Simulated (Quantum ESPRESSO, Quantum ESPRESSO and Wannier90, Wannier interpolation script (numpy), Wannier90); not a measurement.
# Al: Hall response under strain

How sensitive is the Hall response of Al to the lattice?

Method: PBE, plane waves, spinors with spin–orbit coupling; Wannier interpolation, in Quantum ESPRESSO and Wannier90.

**1. The structure**

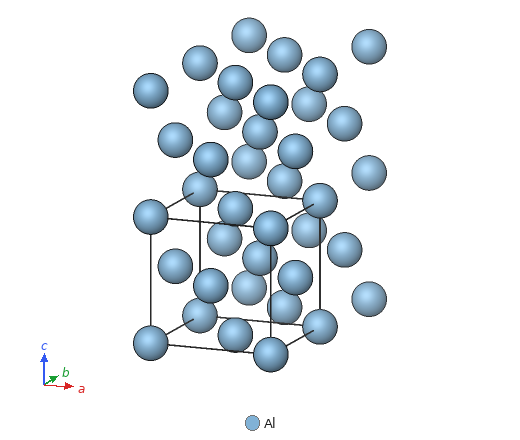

The starting structure, seen slightly off an axis (aluminium light blue). 1×2×2 cells are drawn. This picture shows the conventional cell, with its axes. Some periodic images of atoms are drawn too.

As a file:

```cif
data_structure
_symmetry_space_group_name_H-M 'P 1'
_symmetry_Int_Tables_number 1
_cell_length_a 2.8635
_cell_length_b 2.8635
_cell_length_c 2.8635
_cell_angle_alpha 60.000
_cell_angle_beta 60.000
_cell_angle_gamma 60.000
_cell_volume 16.60
loop_
_atom_site_label
_atom_site_type_symbol
_atom_site_fract_x
_atom_site_fract_y
_atom_site_fract_z
_atom_site_occupancy
Al1 Al 0.00000 0.00000 0.00000 1
```

The cell is taken from the Crystallography Open Database. 

**2. SCF on spinors, Quantum ESPRESSO**

A spin Hall current needs spin–orbit coupling here, so the states are spinors from the start. The run fixes the density and the energy scale for the windows of the Wannier step.

scf.in

```
&control
  calculation = 'scf', prefix = 'w', outdir = './tmp', pseudo_dir = './pseudo'
/
&system
  ibrav = 0, nat = 1, ntyp = 1
  ecutwfc = 34
  occupations = 'smearing', smearing = 'fd', degauss = 0.003675
  nbnd = 11
  noncolin = .true., lspinorb = .true.
/
&electrons
  conv_thr = 1e-09, mixing_beta = 0.4, mixing_mode = 'plain', electron_maxstep = 100
/
CELL_PARAMETERS angstrom
 0.00000000 2.02480500 2.02480500
 2.02480500 0.00000000 2.02480500
 2.02480500 2.02480500 0.00000000
ATOMIC_SPECIES
 Al 1.0 Al.upf
ATOMIC_POSITIONS crystal
 Al 0.00000000 0.00000000 0.00000000
K_POINTS automatic
 9 9 9 0 0 0
```

Command:

```
$ OMP_NUM_THREADS=1 mpirun -n 4 pw.x -nk 4 -in scf.in > scf.out
```

The log of the run:

```text
Program PWSCF v.7.5 starts
     [... lines left out ...]
     number of atoms/cell      =            1
     [... lines left out ...]
     number of electrons       =         3.00
     number of Kohn-Sham states=           11
     kinetic-energy cutoff     =      34.0000  Ry
     charge density cutoff     =     136.0000  Ry
     scf convergence threshold =      1.0E-09
     [... lines left out ...]
     48 Sym. Ops., with inversion, found
     [... lines left out ...]
     number of k points=    35  Fermi-Dirac smearing, width (Ry)=  0.0037
     [... lines left out ...]
     iteration #  6     ecut=    34.00 Ry     beta= 0.40
     [... lines left out ...]
     the Fermi energy is     7.8390 ev
!    total energy              =      -4.63297028 Ry
     estimated scf accuracy    <          7.9E-10 Ry
     smearing contrib. (-TS)   =      -0.00037685 Ry
     [... lines left out ...]
     convergence has been achieved in   6 iterations
     [... lines left out ...]
   JOB DONE.
```

The job ended after 2.3 s (4 MPI ranks of Arm Neoverse V1, shared host; 8.4 s of CPU time).

This step gave:

```yaml
fermi_energy: 7.839 eV
```

The run, held to time reversal, converged; its Fermi energy lies at 7.84 eV on this program's zero.

**3. Non-self-consistent run**

This interface needs every point of a uniform mesh, without symmetry, and many empty states for the outer window.

nscf.in

```
&control
  calculation = 'nscf', prefix = 'w', outdir = './tmp', pseudo_dir = './pseudo', verbosity = 'low'
/
&system
  ibrav = 0, nat = 1, ntyp = 1
  ecutwfc = 34
  occupations = 'smearing', smearing = 'fd', degauss = 0.003675
  nbnd = 14
  noncolin = .true., lspinorb = .true.
  nosym = .true., noinv = .true.
/
&electrons
  conv_thr = 1e-09, mixing_beta = 0.4, mixing_mode = 'plain', electron_maxstep = 100, diago_full_acc = .true.
/
CELL_PARAMETERS angstrom
 0.00000000 2.02480500 2.02480500
 2.02480500 0.00000000 2.02480500
 2.02480500 2.02480500 0.00000000
ATOMIC_SPECIES
 Al 1.0 Al.upf
ATOMIC_POSITIONS crystal
 Al 0.00000000 0.00000000 0.00000000
K_POINTS crystal
216
 0.0000000000 0.0000000000 0.0000000000 0.00462963
 0.0000000000 0.0000000000 0.1666666667 0.00462963
 0.0000000000 0.0000000000 0.3333333333 0.00462963
 ... (the rest of the uniform mesh)
```

Command:

```
$ OMP_NUM_THREADS=1 mpirun -n 4 pw.x -nk 4 -in nscf.in > nscf.out
```

The log of the run:

```text
     [... lines left out ...]
Program PWSCF v.7.5 starts
     [... lines left out ...]
     number of atoms/cell      =            1
     [... lines left out ...]
     number of electrons       =         3.00
     number of Kohn-Sham states=           14
     kinetic-energy cutoff     =      34.0000  Ry
     charge density cutoff     =     136.0000  Ry
     [... lines left out ...]
     No symmetry found
     [... lines left out ...]
     number of k points=   216  Fermi-Dirac smearing, width (Ry)=  0.0037
     [... lines left out ...]
     the Fermi energy is     8.2268 ev
     (compare with:     7.8390 eV, computed in scf)
     [... lines left out ...]
```

The job ended after 17 s (4 MPI ranks).

**4. Overlaps, projections and spin matrices**

Overlaps between neighbouring points give spreads and the position operator; the spin matrices serve the spin current.

pw2wan.in

```
&inputpp
  outdir = './tmp', prefix = 'w', seedname = 'w'
  write_mmn = .true., write_amn = .true., write_spn = .true., spn_formatted = .true.
/
```

Command:

```
$ OMP_NUM_THREADS=1 mpirun -n 4 pw2wannier90.x -in pw2wan.in > pw2wannier90.out
```

The log of the run:

```text
     [... lines left out ...]
Program PW2WANNIER v.7.5 starts
     [... lines left out ...]
```

Run time: 4.2 s. Hardware: 4 MPI ranks.

**5. Wannier90**

The subspace is chosen for smoothness across the zone with the frozen states kept; with no localisation steps the functions are the projections of the trial orbitals on that subspace.

w.win

```
num_wann = 8
num_bands = 14
dis_win_max = 21.88
dis_froz_max = 10.1
dis_num_iter = 40
dis_conv_tol = 1e-7
dis_mix_ratio = 0.8
num_iter = 0
conv_tol = 1e-6
conv_window = 4
num_print_cycles = 50
guiding_centres = true
spinors = true
spn_formatted = true
write_u_matrices = true
begin projections
f=0.000000,0.000000,0.000000:s;p
end projections
begin unit_cell_cart
ang
 0.00000000 2.02480500 2.02480500
 2.02480500 0.00000000 2.02480500
 2.02480500 2.02480500 0.00000000
end unit_cell_cart
begin atoms_frac
Al 0.00000000 0.00000000 0.00000000
end atoms_frac
mp_grid = 6 6 6
begin kpoints
 0.0000000000 0.0000000000 0.0000000000
 0.0000000000 0.0000000000 0.1666666667
 0.0000000000 0.0000000000 0.3333333333
 ... (the rest of the uniform mesh)
end kpoints
```

Command:

```
$ OMP_NUM_THREADS=1 mpirun -n 4 wannier90.x w > wannier90.out
```

The log of the run:

```text
[excerpt: banners, tables of k-points and intermediate centres left out]
                                    SYSTEM
                                    ------
                              Lattice Vectors (Ang)
                    a_1     0.000000   2.024805   2.024805
                    a_2     2.024805   0.000000   2.024805
                    a_3     2.024805   2.024805   0.000000
                   Unit Cell Volume:      16.60273  (Ang^3)
                        Reciprocal-Space Vectors (Ang^-1)
                    b_1    -1.551553   1.551553   1.551553
[...]
 All done: wannier90 exiting
```

This step gave:

```yaml
gauge_invariant_spread: 13.71 Å²
diagonal_spread: 2.639 Å²
off_diagonal_spread: 10.48 Å²
total_spread: 26.83 Å²
```

**6. Sums over the zone**

Now the model is summed over the zone. Several meshes show the convergence; the finer ones use the symmetry of the state to skip equivalent points.

A script takes Wannier90's subspace and gauge as they are, with no iterations of its own, and reads the exact spin matrices. Pairs of states closer than 0.02 eV are damped in the spin and orbital sums (the key broadening serves the optics alone). Meshes are rounded to multiples of the Wannier mesh, and the results are averaged over the point group, which imposes its zeros and equalities. 

berry.in

```
seed = w
model = wannier90
reduce_mesh = true
fermi_energy = 7.83903
temperature = 300
threads = 4
electrons = 3
meshes = 42 42 42  90 90 90  132 132 132
outer_window = -3.43 21.88
frozen_window = -3.43 10.1
broadening = 0.2
```

Command:

```
$ python berry.py berry.in
```

The log of the run:

```text
Wannier interpolation of Berry-phase quantities

 bands 14, functions 8, k-points 216 (6 6 6), neighbours 8
 states in the outer window: 8 to 12; frozen: 2 to 6
 subspace: Omega_I = 13.7059 A^2 [...]; least singular value of the projections 5.59e-10; [...]; share on the trial orbitals 0.9386
 total spread 26.8257 A^2
   n      centre (A)                     spread (A^2)
   1    0.0000    0.0000    0.0000     2.4723
   2    0.0000    0.0000    0.0000     2.4723
   3    0.0000    0.0000    0.0000     3.6858
   4    0.0000    0.0562    0.0000     3.5724
   5   -0.0281   -0.0281   -0.0281     3.6184
   6   -0.0281    0.0281    0.0281     3.6607
[...]
sums are averaged over 96 operations of the point group (48 with time reversal)
 Fermi level of the model for 3 electrons at 300 K: 7.7373 eV (-102 meV from the typed one)
 model ready after 1 s

 anomalous Hall conductivity at the Fermi level (S/cm)
   mesh            T = 0: yz          zx          xy    |  T: yz          zx          xy       seconds   points summed
   42   42   42          0.0         0.0         0.0  |         0.0         0.0         0.0       2.6     74088
   90   90   90          0.0         0.0         0.0  |         0.0         0.0         0.0       1.0     25920
  132  132  132          0.0         0.0         0.0  |         0.0         0.0         0.0       2.5     70848
 mesh 42 42 42: spin Hall z:xy x:yz y:zx     -25.1     -25.1     -25.1; orbital   -1374.4   -1374.4   -1374.4; Nernst   0.000   0.000   0.000
 mesh 90 90 90: spin Hall z:xy x:yz y:zx     -27.9     -27.9     -27.9; orbital   -1363.2   -1363.2   -1363.2; Nernst   0.000   0.000   0.000
 mesh 132 132 132: spin Hall z:xy x:yz y:zx     -36.7     -36.7     -36.7; orbital   -1361.0   -1361.0   -1361.0; Nernst   0.000   0.000   0.000
 largest part removed by the averaging on the shifted mesh 42 42 42 (noise of model and mesh): ahc 0, shc 1, ohc 92

 at the Fermi level, T = 300 K: states below 3.000, density of states 0.351 /eV a cell
[...]
plasma energies xx yy zz (eV):   11.940   11.940   11.940
[...]
spin Hall conductivity ((hbar/e) S/cm); rows current, columns field
   x         0.0        0.0        0.0
             0.0        0.0      -36.7
             0.0       36.7        0.0
   y         0.0        0.0       36.7
             0.0        0.0        0.0
           -36.7        0.0        0.0
   z         0.0      -36.7        0.0
            36.7        0.0        0.0
             0.0        0.0        0.0
 orbital (atom-centred) Hall conductivity ((hbar/e) S/cm); rows current, columns field
   x         0.0        0.0        0.0
             0.0        0.0    -1361.0
             0.0     1361.0        0.0
   y         0.0        0.0     1361.0
             0.0        0.0        0.0
         -1361.0        0.0        0.0
   z         0.0    -1361.0        0.0
          1361.0        0.0        0.0
             0.0        0.0        0.0
[...]
done after 7 s
```

The job ended after 7.5 s (4 threads; peak memory 0.1 GiB; 26 s of CPU time).

The model could not be held against a path, so its sums are not taken as properties.

Numbers from this step:

```
least singular value of the projections : 5.59e-10
```

**7. Self-consistent run, Quantum ESPRESSO**

The cell is changed (volume strain -0.060, counted from the unstrained cell), and the chain is run anew.

The cell differs from the one that the last finished run ended in (a 2.864 → 2.805 Å, b 2.864 → 2.805 Å, c 2.864 → 2.805 Å).

scf.in: that of step 2 with these lines changed.

```diff
@@ -14,5 +14,5 @@
 CELL_PARAMETERS angstrom
- 0.00000000 2.02480500 2.02480500
- 2.02480500 0.00000000 2.02480500
- 2.02480500 2.02480500 0.00000000
+ 0.00000000 1.98347085 1.98347085
+ 1.98347085 0.00000000 1.98347085
+ 1.98347085 1.98347085 0.00000000
 ATOMIC_SPECIES
```

Command:

```
$ OMP_NUM_THREADS=1 mpirun -n 4 pw.x -nk 4 -in scf.in > scf.out
```

The log of the run:

```text
     [... lines left out ...]
Program PWSCF v.7.5 starts
     [... lines left out ...]
     number of atoms/cell      =            1
     [... lines left out ...]
     number of electrons       =         3.00
     number of Kohn-Sham states=           11
     kinetic-energy cutoff     =      34.0000  Ry
     charge density cutoff     =     136.0000  Ry
     scf convergence threshold =      1.0E-09
     [... lines left out ...]
     48 Sym. Ops., with inversion, found
     [... lines left out ...]
     number of k points=    35  Fermi-Dirac smearing, width (Ry)=  0.0037
     [... lines left out ...]
     iteration #  6     ecut=    34.00 Ry     beta= 0.40
     [... lines left out ...]
     the Fermi energy is     8.4929 ev
!    total energy              =      -4.63195384 Ry
     estimated scf accuracy    <          6.1E-10 Ry
     smearing contrib. (-TS)   =      -0.00047513 Ry
     [... lines left out ...]
     convergence has been achieved in   6 iterations
     [... lines left out ...]
```

Wall time 1.4 s (4 MPI ranks); 5.3 s of CPU time.

Read from the output:

```yaml
fermi_energy: 8.493 eV
```

The run, held to time reversal, converged; its Fermi energy lies at 8.49 eV on this program's zero.

**8. Wannier90**

Wannier90 is run for this member, with no localisation steps.

w.win: that of step 5 with these lines changed.

```diff
@@ -2,4 +2,4 @@
 num_bands = 14
-dis_win_max = 21.88
-dis_froz_max = 10.1
+dis_win_max = 23.31
+dis_froz_max = 11.02
 dis_num_iter = 40
@@ -20,5 +20,5 @@
 ang
- 0.00000000 2.02480500 2.02480500
- 2.02480500 0.00000000 2.02480500
- 2.02480500 2.02480500 0.00000000
+ 0.00000000 1.98347085 1.98347085
+ 1.98347085 0.00000000 1.98347085
+ 1.98347085 1.98347085 0.00000000
 end unit_cell_cart
```

Command:

```
$ OMP_NUM_THREADS=1 mpirun -n 4 wannier90.x w > wannier90.out
```

The log of the run:

```text
[excerpt: banners, tables of k-points and intermediate centres left out]
                                    SYSTEM
                                    ------
                              Lattice Vectors (Ang)
                    a_1     0.000000   1.983471   1.983471
                    a_2     1.983471   0.000000   1.983471
                    a_3     1.983471   1.983471   0.000000
                   Unit Cell Volume:      15.60657  (Ang^3)
                        Reciprocal-Space Vectors (Ang^-1)
                    b_1    -1.583886   1.583886   1.583886
[...]
 All done: wannier90 exiting
```

Read from the output:

| Property | Result |
| --- | --- |
| gauge-invariant spread | 13.35 Å² |
| diagonal spread | 2.602 Å² |
| off-diagonal spread | 10.79 Å² |
| total spread | 26.74 Å² |

Interpolated by postw90 (geninterp) along a path through the zone, the model misses the run's bands near the Fermi energy by 258 meV r.m.s. (730 meV at most).

**9. Sums over the zone**

The same sums are made on Wannier90's model.

berry.in

```
seed = w
model = wannier90
reduce_mesh = true
fermi_energy = 8.49285
temperature = 300
threads = 4
electrons = 3
meshes = 42 42 42  90 90 90  138 138 138
outer_window = -3.21 23.31
frozen_window = -3.21 11.02
broadening = 0.2
```

Command:

```
$ python berry.py berry.in
```

The log of the run:

```text
Wannier interpolation of Berry-phase quantities

 bands 14, functions 8, k-points 216 (6 6 6), neighbours 8
 states in the outer window: 8 to 12; frozen: 2 to 6
 subspace: Omega_I = 13.3511 A^2 [...]; least singular value of the projections 1.77e-10; [...]; share on the trial orbitals 0.9344
 total spread 26.7388 A^2
   n      centre (A)                     spread (A^2)
   1    0.0000    0.0000    0.0000     2.5275
   2    0.0000    0.0000    0.0000     2.5275
   3   -0.0275    0.0275   -0.0275     3.6791
   4    0.0000    0.0000    0.0000     3.5707
   5    0.0000    0.0000    0.0551     3.6431
   6    0.0275    0.0275    0.0275     3.6616
[...]
sums are averaged over 96 operations of the point group (48 with time reversal)
 Fermi level of the model for 3 electrons at 300 K: 8.3635 eV (-129 meV from the typed one)
 model ready after 1 s

 anomalous Hall conductivity at the Fermi level (S/cm)
   mesh            T = 0: yz          zx          xy    |  T: yz          zx          xy       seconds   points summed
   42   42   42          0.0         0.0         0.0  |         0.0         0.0         0.0       2.6     74088
   90   90   90          0.0         0.0         0.0  |         0.0         0.0         0.0       1.0     25920
  138  138  138          0.0         0.0         0.0  |         0.0         0.0         0.0       2.7     78624
 mesh 42 42 42: spin Hall z:xy x:yz y:zx     -22.8     -22.8     -22.8; orbital   -1218.1   -1218.1   -1218.1; Nernst   0.000   0.000   0.000
 mesh 90 90 90: spin Hall z:xy x:yz y:zx     -25.9     -25.9     -25.9; orbital   -1217.0   -1217.0   -1217.0; Nernst   0.000   0.000   0.000
 mesh 138 138 138: spin Hall z:xy x:yz y:zx     -57.2     -57.2     -57.2; orbital   -1223.9   -1223.9   -1223.9; Nernst   0.000   0.000   0.000
 largest part removed by the averaging on the shifted mesh 42 42 42 (noise of model and mesh): ahc 0, shc 0, ohc 57

 at the Fermi level, T = 300 K: states below 3.000, density of states 0.329 /eV a cell
[...]
plasma energies xx yy zz (eV):   12.086   12.086   12.086
[...]
spin Hall conductivity ((hbar/e) S/cm); rows current, columns field
   x         0.0        0.0        0.0
             0.0        0.0      -57.2
             0.0       57.2        0.0
   y         0.0        0.0       57.2
             0.0        0.0        0.0
           -57.2        0.0        0.0
   z         0.0      -57.2        0.0
            57.2        0.0        0.0
             0.0        0.0        0.0
 orbital (atom-centred) Hall conductivity ((hbar/e) S/cm); rows current, columns field
   x         0.0        0.0        0.0
             0.0        0.0    -1223.9
             0.0     1223.9        0.0
   y         0.0        0.0     1223.9
             0.0        0.0        0.0
         -1223.9        0.0        0.0
   z         0.0    -1223.9        0.0
          1223.9        0.0        0.0
             0.0        0.0        0.0
[...]
done after 7 s
```

It took 7.6 s on 4 threads; peak memory 0.1 GiB.

The model misses the run's bands near the Fermi energy by more than 50 meV r.m.s. or 400 meV, so its sums are not taken as properties.

Numbers from this step:

* least singular value of the projections: 1.77e-10
* miss along the path near the Fermi energy, r.m.s.: 0.2585 eV
* miss along the path near the Fermi energy, largest: 0.7303 eV

**10. Results**

- comparison: none obtained

**Reading.** Fewer than two runs gave values that stand (unstrained: the model could not be checked on a path, volume strain -0.060: the model missed its limits, volume strain -0.030: the model could not be checked on a path, volume strain +0.030: the model could not be checked on a path and volume strain +0.060: the model could not be checked on a path), so the series gives no comparison.

[Logs and program files are shortened in this print: banners, set-up blocks, solver, clock and traceback lines can be left out without a mark of their own.]

[Logs are printed without paths, hosts, clocks, repeated set-up lines and the standing remarks that a program may print on its own settings, such as how far it seeks lower states.]

[Hosts, paths, dates, database ids (printed as entryN), source tags and the programs' standing remarks are cut or masked in the printed files.]

[Where a cell is said to come from a database of computed structures, the database is the Materials Project.]

[Lattice constants of own cells that a recipe calls measured were typed without a cited source.]
